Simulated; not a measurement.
Single-point calculation, with input and output: C$_{3}$H$_{6}$Mg

- system: C$_{3}$H$_{6}$Mg (MgMe(vinyl))
- method: RKS LC-wPBE/def2-TZVP

The geometry comes from this level: PBE-D4/def2-SVP.

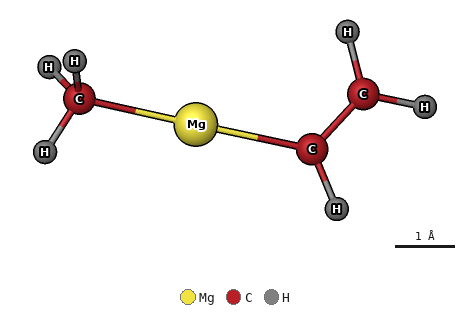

The structure (ball-and-stick view, seen at a tilt). Sticks mark near contacts. Bond lengths as drawn: C–C 1.35 Å, C–H 1.11 Å and C–Mg 2.10 Å.

The input
```yaml
crystal:
  periodic: [false, false, false]
  atoms:
    - {symbol: Mg, position_ang: [-0.087908, -0.344024, 0.431762]}
    - {symbol: C, position_ang: [-0.087245, -0.312181, 2.536507]}
    - {symbol: H, position_ang: [-0.749443, 0.483339, 2.941602]}
    - {symbol: H, position_ang: [0.927139, -0.128526, 2.952091]}
    - {symbol: H, position_ang: [-0.441184, -1.275932, 2.962984]}
    - {symbol: C, position_ang: [-0.085527, -0.356817, -1.667538]}
    - {symbol: C, position_ang: [0.196145, 0.739903, -2.410916]}
    - {symbol: H, position_ang: [-0.316052, -1.266021, -2.263161]}
    - {symbol: H, position_ang: [0.444785, 1.722439, -1.963023]}
    - {symbol: H, position_ang: [0.199280, 0.737839, -3.520309]}
basis:
  gaussian: {orbitals: def2-TZVP}
hamiltonian: {xc: {name: LC-wPBE}}
scf: {lower_state_search: off}
```

Machine: 4 threads of Arm Neoverse V1, 23 GiB of memory available, shared host.

Command:
```bash
dft run in.yaml --threads 4 --pin off --events-out ev --progress --plain --max-ram 3916MiB
```

What the program printed
```
Functional definition: LC-wPBE
  name "LC-wPBE"
  cite "Vydrov & Scuseria, J. Chem. Phys. 125, 234109 (2006) doi:10.1063/1.2409292"
  cite "Heyd & Scuseria, J. Chem. Phys. 120, 7274 (2004) doi:10.1063/1.1668634"
  cite "Ernzerhof & Perdew, J. Chem. Phys. 109, 3313 (1998) doi:10.1063/1.476928"
  cite "Perdew, Burke & Ernzerhof, Phys. Rev. Lett. 77, 3865 (1996) doi:10.1103/PhysRevLett.77.3865"
  parent pbe
  parameter omega = 0.4/bohr
  exchange = pbe_x_sr(omega) + exact_x_lr(omega)
  correlation = pbe_c
these checks for a lower state are left out or cut short: stability, starts, cluster_reference, orbital_swaps, neighbouring_geometries, increment
1092 factors; their error is unknown
393 factors; integrals over basis functions are off by at most 3.8e-5 eV
mean field evaluation 1: about -8643.3642 eV, gradient 4.9e1 eV
mean field evaluation 2: about -8646.1403 eV, gradient 3.4e1 eV
mean field evaluation 4: about -8648.9032 eV, gradient 7.2e-1 eV
mean field evaluation 8: about -8648.8766 eV, gradient 4.2e-1 eV
mean field evaluation 16: about -8648.8769 eV, gradient 2.5e-5 eV
mean field -8648.87688979 eV, -317.8403632804 hartree, gradient 7.2e-6 eV, S^2 0.000000; 0 other end points of the search recorded, 0 dependent functions left out
reference -8648.87688980 eV, -317.8403632807 hartree; 18, 18 occupied and 143, 143 virtual orbitals, 1092 factors
Total energy: -8648.87688980 eV, -317.8403632807 hartree
Checks for a lower state left out: stability, starts, cluster_reference, orbital_swaps, neighbouring_geometries, increment
```

Key numbers

```csv
quantity,value
outcome,converged
total energy,−8648.8769 eV
wall time,0.95 s (CPU time 3.1 s)
peak memory,0.35 GiB
```
